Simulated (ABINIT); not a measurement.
Related calculations, starting from PtSe2 (P-3m1).

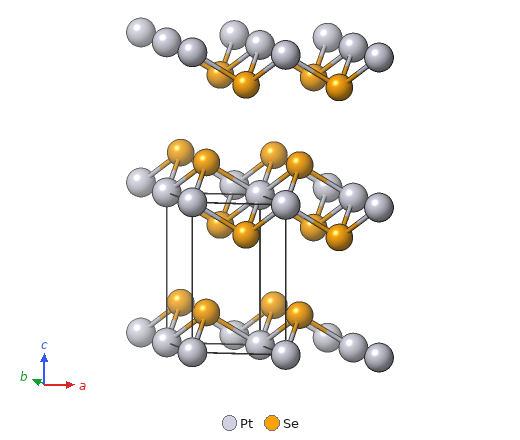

The structure (platinum light grey, selenium orange). Bonds to atoms that aren't drawn are left out. 2×2×2 cells are drawn. Some periodic images of atoms are drawn too.

Symmetry: P-3m1, No. 164, trigonal system. The conventional cell has a = 3.717 Å, b = 3.717 Å, c = 5.820 Å, α = 90.00°, β = 90.00°, γ = 120.00°. Pt has 6 Se at 2.52 Å nearest. Nearest to Se lie 3 Pt at 2.52 Å. Farther neighbours and most contacts between anions are not listed.

```cif
data_structure
_symmetry_space_group_name_H-M 'P 1'
_symmetry_Int_Tables_number 1
_cell_length_a 3.7173
_cell_length_b 3.7173
_cell_length_c 5.8201
_cell_angle_alpha 90.000
_cell_angle_beta 90.000
_cell_angle_gamma 120.000
_cell_volume 69.65
loop_
_atom_site_label
_atom_site_type_symbol
_atom_site_fract_x
_atom_site_fract_y
_atom_site_fract_z
_atom_site_occupancy
Pt1 Pt 0.00000 0.00000 0.00000 1
Se2 Se 0.66667 0.33333 0.77259 1
Se3 Se 0.33333 0.66667 0.22741 1
```

The cell is the Materials Project's (PBE, PBE+U or r2SCAN) relaxed one; the ions were relaxed with PBE. Spin-orbit coupling is left out unless a run names it.

Gaps on the mesh. One mesh (3×3×2), Godby-Needs plasmon pole, bands up to a fixed energy, so that their count changes with the cell; hydrostatic strain per length. The ions were relaxed in each strained cell. Program: ABINIT 10.8.3.

| run | strain (%) | PBE gap (eV) | G0W0 gap (eV) |
| --- | --- | --- | --- |
| -2 % | -2 | 0.466 | 1.226 |
| -1 % | -1 | 0.587 | 1.369 |
| +0 % | 0 | 0.699 | 1.500 |
| +2 % | 2 | 0.899 | 1.729 |

Q: Fit the last column against the strain by a parabola and predict the withheld run, +1 % (strain = 1). How good is the prediction?

A parabola y = a + b x + c x² by least squares on 4 rows; the slopes between neighbouring rows, +0.1430, +0.1310 and +0.1145 eV per %, show how far the series bends.

G0W0: 1.500 +0.1257 x −0.0057 x² eV, with an r.m.s. residual of 0.000 eV. It predicts 1.620 eV; the run gave 1.620 eV, a miss of +0.000 eV, 0 % of the range of the series. The prediction is good.

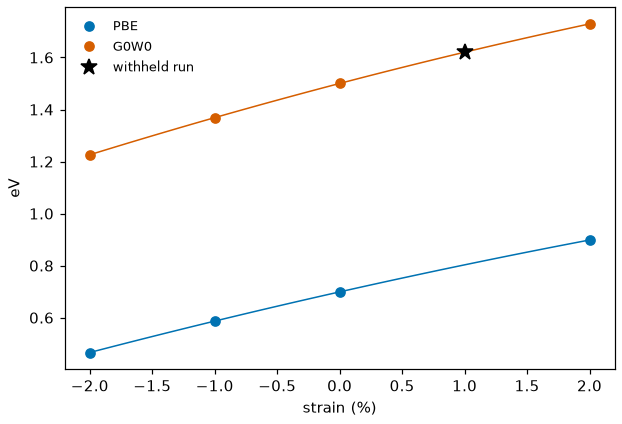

The fit and the withheld run.

At zero strain the slopes are +108 (PBE) and +126 (G0W0) meV per %. A change of 1 % in length is 3 % in volume, so the volume deformation potential of this gap is 4.19 eV in G0W0.

Limits: not at the basis limit; no spin polarisation; d states lean on the start; no spin-orbit coupling; coarse k mesh.

Measured cost of this study's runs, whether or not they are used above (ABINIT, PBE, PtSe2, 3 atoms, cutoff 48 Ha), all on 4 MPI ranks of Arm Neoverse V2, shared host:

| run | k-mesh | bands | screening cutoff | frequencies | runs | wall time |
| --- | --- | --- | --- | --- | --- | --- |
| SCF | 6×6×4 | – | – | – | 5 | 79 to 89 s each |
| states at fixed density | 3×3×2 | 147 to 162 | – | – | 5 | 72 to 82 s each |
| screening | 3×3×2 | 135 to 148 | 6 Ha | plasmon pole | 5 | 47 to 59 s each |
| G0W0 self-energy | 3×3×2 | 135 to 148 | 6 Ha | plasmon pole | 5 | 12 to 21 s each |

Each time is that of one step. Some steps read the files of earlier runs, which need not all be listed here.

[Paths, hosts, dates, memory and timing lines, banners, echoed tables and standing remarks are left out of the program output.]

[Logs are printed without paths, hosts, clocks, repeated set-up lines and the standing remarks that a program may print on its own settings, such as how far it seeks lower states.]

[Runs of the session that timed out or met a known fault of the program may be left out.]

[Hosts, paths, dates, database ids (printed as entryN), source tags and the programs' standing remarks are cut or masked in the printed files.]

[G0W0 gaps are taken among the corrected bands and points alone; a level outside them can change the order at an edge.]

[Where the unnamed code stands beside ABINIT at settings called matched, ABINIT's density can come from a denser mesh and the files from another edition; pairs whose starting gaps differed by over 0.03 eV were left out, so agreement reads better than it is.]
